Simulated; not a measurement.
## Run report: ZnO, single-point calculation

The run: single-point calculation of ZnO (Cm, 8 atoms in the cell). Method and program: DFT, PBE, plane waves, PAW, no spin polarisation.

The structure derives from an entry of the Crystallography Open Database. Some settings of this run were made unusual or wrong on purpose. Figures and captions count atoms from 1; the log counts them from 0 in places.

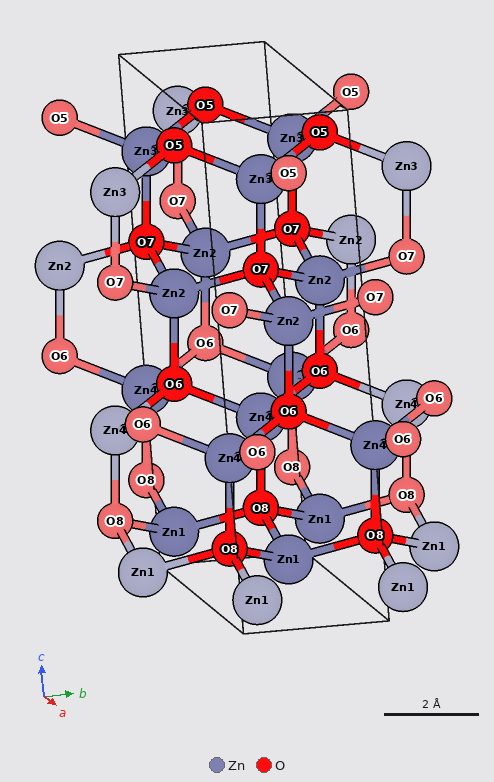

Figure 1. The input geometry (ball-and-stick view of the cell 2 times as large as that of the calculation, set on its symmetry axes, seen slightly off an axis; neighbours outside the cell are drawn fainter; atoms are numbered from 1 in the order of the input). Near neighbours in the crystal (not all of them lie inside the picture): Zn has 3 O at 2.00 Å; Zn has 4 O at 2.00 to 2.01 Å; O has 3 Zn at 2.00 Å; O has 4 Zn at 2.00 to 2.01 Å.

**Input file**
```yaml
crystal:
  lattice:
    - [-1.6397376616, -2.8401089409, 0.0]
    - [1.6397376615, -2.8401089409, 0.0]
    - [0.0, -2.8401089409, 10.5862609187]
  atoms:
    - { symbol: Zn, position: [0.2140659947, 0.2140659947, 0.9052013439] }
    - { symbol: Zn, position: [0.4640659947, 0.4640659947, 0.4052013439] }
    - { symbol: Zn, position: [0.2557326614, 0.2557326614, 0.1552013439] }
    - { symbol: Zn, position: [0.0057326614, 0.0057326614, 0.6552013439] }
    - { symbol: O, position: [0.6192923386, 0.6192923386, 0.0947486561] }
    - { symbol: O, position: [0.3692923386, 0.3692923386, 0.5947486561] }
    - { symbol: O, position: [0.1609590053, 0.1609590053, 0.3447486561] }
    - { symbol: O, position: [-0.0890409947, -0.0890409947, 0.8447486561] }
basis:
  ecutwfc: "120 eV"
kpoints:
  mp_grid: { grid: [9, 9, 3] }
hamiltonian:
  xc: pbe
scf:
  occupations: { method: gaussian, width: 0.05 }
  max_iter: 75
output:
  forces: true
  eigenvalues: true
  stress: true
```

Machine: 2 threads of Arm Neoverse V2, 24 GiB of memory available, shared host.

Launched with:
```bash
dft run input.yaml --threads 2 --pin off --max-ram 5120MiB --backend cpu --events-out ev --progress --plain --runs-dir out
```

**What the program printed**
```
Warning: basis.ecutwfc = 120 eV is below the records' recommended 420 eV, and the density's cutoff is lower with it unless basis.ecutrho_ratio is high enough to keep the records' density cutoff: compare with a run at a higher cutoff
Engine: dft, aarch64-unknown-linux-gnu
Pseudopotentials: kind: paw
Pseudopotential: Zn, paw, valence charge 12, recommended cutoff 420 eV (normal), Zn.paw
Pseudopotential: O, paw, valence charge 6, recommended cutoff 420 eV (normal), O.paw
Functional definition: PBE
  parameter kappa = 0.804
  parameter beta = 0.06672455060314922
  exchange = pbe_x(kappa = kappa, mu = beta*pi^2/3)
  correlation = pbe_c(beta = beta)
Crystal: 8 atoms, lattice volume = 98.601 Å³
Basis set: ecut = 120 eV, 273 PW (Γ), exchange–correlation on 24×24×80 points (8 copies of the dense FFT grid, shifted against one another)
Bands: 44, of which v1, the nominal top of the filled ones, is band 36 counted from 1 (35 counted from 0)
Symmetry: 2 space group operations
Space group: Cm (ITA 8), of the structure as read, at distance tolerance 4.6e-5 Å
k-points: 70 of 243 (time reversal used)
Non-local potential: Zn, projectors of the file, l = 0: 2, l = 1: 2, l = 2: 3, l = 3: 1
Non-local potential: O, projectors of the file, l = 0: 2, l = 1: 2, l = 2: 1
PAW form: soft (Blöchl's): semilocal exchange-correlation on the pseudo side does not see the compensation charge
PAW one-centre angular grid: Zn, 590 points (default); XC on 64 Gauss nodes
PAW one-centre angular grid: O, 110 points (default); XC on 64 Gauss nodes
Initial density: superposition of atomic densities (neutral atoms: chi_scale 0, normalization atom), corrected by the library's trained network
Initial wavefunctions: pseudopotential atomic-orbital guess
Functional: x = pbe(κ = 0.804, μ = 0.2195149727645171), c = pbe(β = 0.06672455060314922)
SCF iter   1: F=—  HF=-15255.184424 eV  |F-HF|=—  |Δ(HF+E_count)|=         —  Δρ=6.93e-1  dr2=2.48e2  ethr=1.77e-3  ⟨swp⟩=6.7  Hψ=11820  notcnv=0  defer=21
preconditioner: auto → LDOS  [metal: Δε(μ)=0.015 eV  Ē_g=11.235 eV  σ=0.050 eV  W_gap=0.17  n_scr=34 (ndim 8)  ℏωp=31.7 eV  f_vac=0.196  D(μ)=1.57/eV (n_scr^D=4)  β→1.0]
SCF iter   2: F=—  HF=-15119.619030 eV  |F-HF|=—  |Δ(HF+E_count)|=    1.36e2  Δρ=2.94e-1  dr2=5.62e1  ethr=1.77e-3  ⟨swp⟩=5.8  Hψ=11200  notcnv=0  defer=212
SCF iter   3: F=—  HF=-15087.950468 eV  |F-HF|=—  |Δ(HF+E_count)|=    3.17e1  Δρ=5.43e-2  dr2=2.33e0  ethr=1.77e-3  ⟨swp⟩=4.2  Hψ=7873  notcnv=0  defer=236
SCF iter   4: F=—  HF=-15087.324386 eV  |F-HF|=—  |Δ(HF+E_count)|=   6.26e-1  Δρ=1.65e-2  dr2=8.18e-1  ethr=1.77e-3  ⟨swp⟩=2.8  Hψ=6128  notcnv=0  defer=127
automatic band count: iteration 4 solves 42 bands in place of 44: the levels show a gap, and the empty bands left out lie too high to hold charge; the band table lists the bands solved (type scf.n_extra_bands for more)
SCF iter   5: F=—  HF=-15087.091345 eV  |F-HF|=—  |Δ(HF+E_count)|=   2.33e-1  Δρ=7.90e-3  dr2=7.05e-2  ethr=1.14e-3  ⟨swp⟩=2.3  Hψ=4525  notcnv=0  defer=68
automatic band count: iteration 5 solves 41 bands in place of 42: the levels show a gap, and the empty bands left out lie too high to hold charge; the band table lists the bands solved (type scf.n_extra_bands for more)
SCF iter   6: F=—  HF=-15087.072935 eV  |F-HF|=—  |Δ(HF+E_count)|=   1.84e-2  Δρ=2.51e-3  dr2=7.60e-3  ethr=9.79e-5  ⟨swp⟩=2.8  Hψ=4031  notcnv=0  defer=68
SCF iter   7: F=—  HF=-15087.071612 eV  |F-HF|=—  |Δ(HF+E_count)|=   1.32e-3  Δρ=9.63e-4  dr2=7.09e-4  ethr=1.06e-5  ⟨swp⟩=5.7  Hψ=8170  notcnv=0  defer=250
automatic band count: iteration 7 solves 44 bands in place of 41: the levels no longer show a gap clear of their residuals, so the SCF keeps every band
SCF iter   8: F=—  HF=-15087.071375 eV  |F-HF|=—  |Δ(HF+E_count)|=   2.37e-4  Δρ=2.61e-4  dr2=6.26e-5  ethr=9.85e-7  ⟨swp⟩=2.5  Hψ=5441  notcnv=0  defer=249
SCF iter   9: F=—  HF=-15087.071201 eV  |F-HF|=—  |Δ(HF+E_count)|=   1.74e-4  Δρ=1.36e-4  dr2=1.59e-5  ethr=8.69e-8  ⟨swp⟩=2.0  Hψ=5327  notcnv=0  defer=249
SCF iter  10: F=—  HF=-15087.071198 eV  |F-HF|=—  |Δ(HF+E_count)|=   2.90e-6  Δρ=6.25e-5  dr2=2.06e-6  ethr=2.21e-8  ⟨swp⟩=2.0  Hψ=3406  notcnv=0  defer=249
SCF iter  11: F=—  HF=-15087.071198 eV  |F-HF|=—  |Δ(HF+E_count)|=   1.96e-7  Δρ=2.59e-5  dr2=9.16e-7  ethr=2.86e-9  ⟨swp⟩=2.1  Hψ=5005  notcnv=0  defer=249
SCF iter  12: F=-15087.071198 eV  HF=-15087.071198 eV  |F-HF|=1.18e-8  |Δ(HF+E_count)|=   2.52e-7  Δρ=3.09e-6  dr2=1.57e-8  ethr=1.39e-10  ⟨swp⟩=5.9  Hψ=13363  notcnv=0
SCF 1 converged in 12 iterations: F = -15087.071198 eV  dr2 = 1.57e-8
  greatest PAW one-centre occupation: 1.064 electrons in one spin orbital (limit 2), on the O atom at site 7 (counted from 0), in its partial waves of l = 0
```

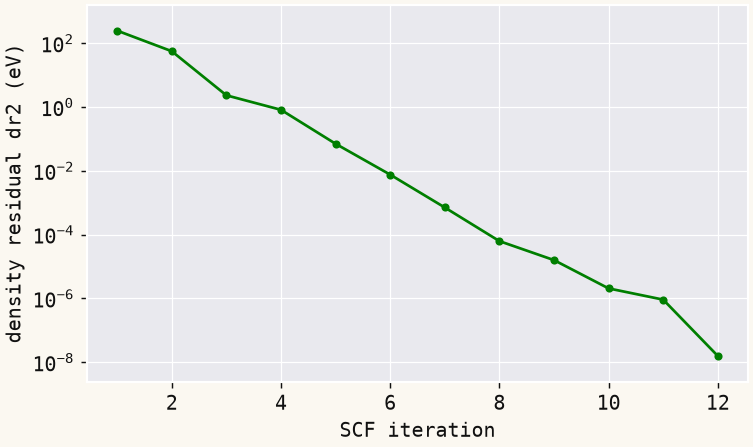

Figure 2. Convergence of the self-consistent field: density residual dr2 against the SCF iteration. The residual falls at every step.

```
SCF converged after 12 iterations
Free energy (F): -15087.071198 eV
Harris-Foulkes:  -15087.071198 eV  (|F-HF|=1.18e-8)
Internal energy: -15087.070897 eV  (E = F + TS)
E sigma→0 (E₀):  -15087.071047 eV
Entropy (-TS):   -0.000301 eV (-0.038 meV/atom)
Fermi energy:    7.543388 eV
--- Per-component energies (eV) ---
  E_band       = -435.661852
  E_kinetic    = 1592.019965
  E_local      = -6924.770223  (includes V_loc(G=0)·N_el)
  E_nonlocal   = 2365.218272
  E_hartree    = 2534.096839
  E_xc         = -938.648835
  E_vxc        = -707.707141  (∫ρ·V_xc dr)
  E_paw        = -7830.864586  (= ΣΔE_a)
  E_vpaw       = -1824.485145  (= ΣTr[D̂ρ^β])
  E_aug_tail   = -4.131944  (compensation charges beyond the density's cutoff)
  E_ewald      = -5879.990386
  E_smearing   = -0.000301  (= −TS)
  E_closure    = 0.000000  (closes the sum)
  Σ components = -15087.071198   (vs F -15087.071198, Δ=0.00e0)
--- Forces (eV/Å), atoms counted from 1 ---
  atom   1  Zn    -0.00000000     0.93760597    -3.84728449
  atom   2  Zn    -0.00000000     0.03921879    -0.35741107
  atom   3  Zn    -0.00000000    -1.02680034     1.41330507
  atom   4  Zn    -0.00000000    -0.08895034     0.08416435
  atom   5  O      0.00000000     0.02366396     2.72334719
  atom   6  O     -0.00000000    -0.00288448    -0.06369590
  atom   7  O      0.00000000     0.00379586     0.33936897
  atom   8  O      0.00000000     0.11466126    -0.29462380
  max |Σ_I F_I| component: 2.83e-3 eV/Å
--- Stress (GPa, compression-positive) ---
      -59.012667       0.000000      -0.000000
        0.000000     -55.335961      -3.236831
       -0.000000      -3.236831     -48.002009
  P = ⅓ Tr σ = -54.1169 GPa (-541.169 kbar)
--- Band table (eV; the first three rows and the last of 70) ---
  k-point 0: bands = ["-17.3420", "-17.1318", "-16.9225", "-16.6932", "-12.3236", "-11.9136", "-11.8646", "-10.8442", "-9.8655", "-9.5586", "-9.4477", "-9.1001", "-7.7883", "-7.6919", "-7.6390", "-7.4405", "-7.2488", "-7.1209", "-6.8347", "-6.3519", "-6.2364", "-6.1330", "-5.7480", "-5.7150", "0.9895", "2.4214", "3.1047", "5.4205", "5.9337", "5.9853", "6.2830", "6.3001", "6.8310", "6.9941", "7.4543", "7.5402", "7.6450", "8.8488", "9.1559", "9.8487", "14.6480", "15.8633", "16.5255", "17.5535"]
  k-point 1: bands = ["-17.3935", "-17.1704", "-16.9489", "-16.7383", "-12.8247", "-12.6750", "-12.2201", "-11.4419", "-10.6030", "-9.6849", "-9.6553", "-9.3693", "-9.3168", "-7.9579", "-7.7446", "-7.6892", "-7.6212", "-7.1973", "-7.1163", "-6.9867", "-6.8152", "-6.6585", "-6.4872", "-6.3137", "1.0957", "2.0346", "3.6959", "4.6796", "5.7950", "5.8327", "6.2320", "6.3246", "6.7215", "6.7817", "7.1814", "7.1825", "7.5690", "8.3627", "9.4507", "9.7412", "14.7310", "15.5073", "16.9528", "17.5245"]
  k-point 2: bands = ["-17.3522", "-17.1525", "-16.9304", "-16.7052", "-12.9729", "-12.5116", "-12.0405", "-11.4234", "-10.6570", "-9.7911", "-9.3135", "-9.0541", "-8.5765", "-8.5013", "-8.1403", "-7.9427", "-7.7435", "-7.3681", "-7.2212", "-6.9290", "-6.8339", "-6.4497", "-6.3673", "-6.1230", "1.1435", "2.3243", "3.0206", "4.4557", "5.3519", "5.6570", "5.9386", "6.1622", "6.2876", "6.6388", "6.8162", "7.1651", "7.9329", "9.2677", "9.6700", "10.5724", "14.4048", "15.7351", "16.3314", "17.1868"]
  k-point 69: bands = ["-17.5005", "-17.2666", "-17.0670", "-16.8447", "-13.5280", "-12.7926", "-12.5967", "-12.1498", "-12.0018", "-11.8328", "-11.5915", "-11.3011", "-10.9862", "-10.4840", "-10.1162", "-9.8833", "-9.6574", "-9.3251", "-9.1045", "-8.7839", "-8.5057", "-8.1315", "-7.4974", "-6.5750", "1.1650", "1.4387", "1.6336", "2.3622", "3.6431", "3.9578", "4.2916", "4.5636", "5.0015", "5.1693", "5.3919", "5.8940", "9.9863", "11.2680", "11.7081", "13.3176", "14.0171", "14.4609", "14.7309", "14.8904"]
```

**What the run reported**

| quantity | value |
| --- | --- |
| outcome | converged |
| space group (tolerance 0.01 Å) | Cm (8) |
| electrons treated | 72 |
| free energy | −15087.0712 eV |
| Fermi energy | 7.543 eV |
| gap on the k-point mesh | 0.03 eV |
| pressure | −54.12 GPa |
| largest force (length of the vector) | 3.960 eV/Å |
| wall time | 5.2 s (CPU time 10 s) |
| peak memory | 0.3 GiB |

**What went wrong**

The input was spoiled on purpose: a cutoff far too low (`basis.ecutwfc`). The plane-wave basis is far from complete, so energies, forces and above all the stress are wrong. The program still converged, but the numbers can't be taken as results for the intended system. The program warns: the cutoff is below the recommended one.
